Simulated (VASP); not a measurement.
# Bands of LaP along high-symmetry lines

LaP in the cubic space group Fm3̄m; a = 6.182 Å. The plot shows bands calculated in VASP with the PBEsol functional (11 × 11 × 11 k-points). Zero is the Fermi level.

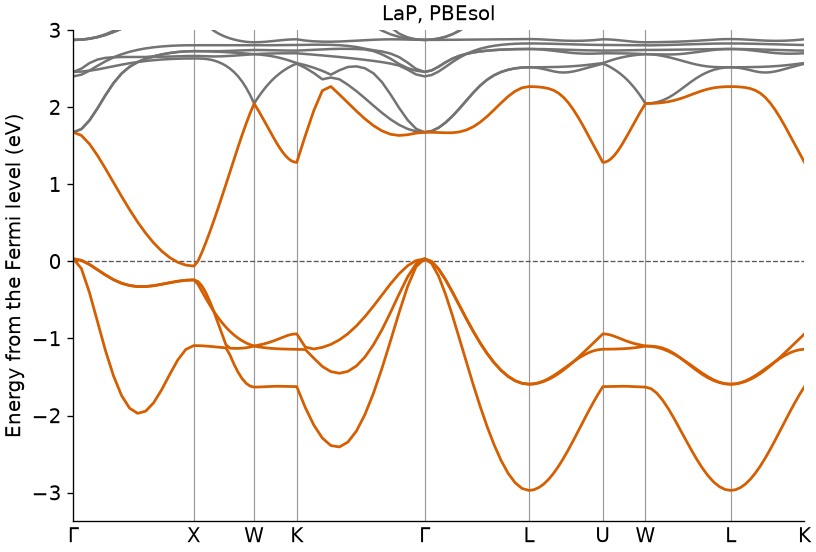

Four bands cross the Fermi level on these lines, so there is no gap. The bands overlap by only 0.09 eV, and PBEsol tends to make gaps too small, so the real material may have a small gap. The lowest of them runs from −2.97 eV at L to 0.03 eV at Γ. Another, higher up, runs from −1.59 eV at L to 0.03 eV at Γ.

Cost of the run (VASP, SCF and bands, PBEsol, LaP, 2 atoms, k-mesh 11×11×11, cutoff 400 eV): 33 s of wall time on 2 MPI ranks of Intel Xeon 6975P-C (Granite Rapids), shared host.
